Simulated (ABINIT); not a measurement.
# Structure of CuAu₃

CuAu₃ (space group Pm3̄m, No. 221), with a = 4.051 Å. Cell and atoms were relaxed with PBE in ABINIT.

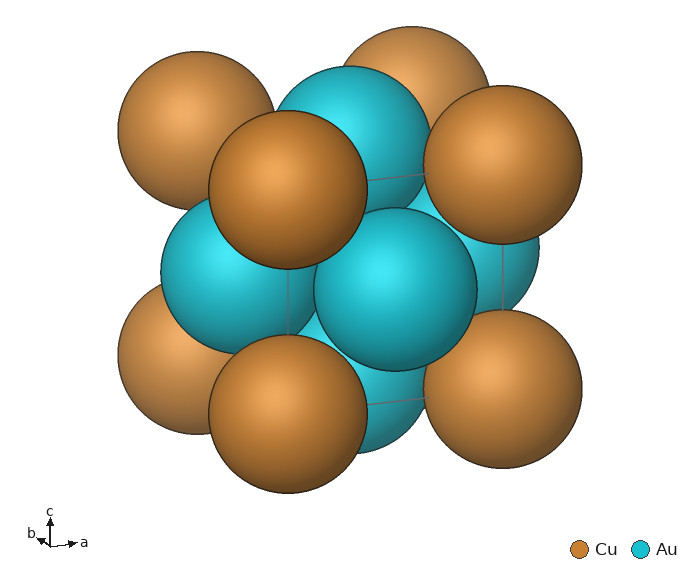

Balls are drawn so that nearest neighbours touch.

Around each Cu lie twelve Au, at the corners of a regular cuboctahedron, 2.86 Å away. Each Au has eight Au and four Cu neighbours, 2.86 Å away, at the corners of a regular cuboctahedron.

The conventional cell holds 1 formula unit in 66.5 Å³, which makes a density of 16.34 g/cm³.

Measured cost: 3.1 min on 8 MPI ranks of Arm Neoverse V1, shared host (ABINIT, relax cell and atoms, PBE, CuAu3, 4 atoms, k-mesh 8×8×8, cutoff 544.2 eV).
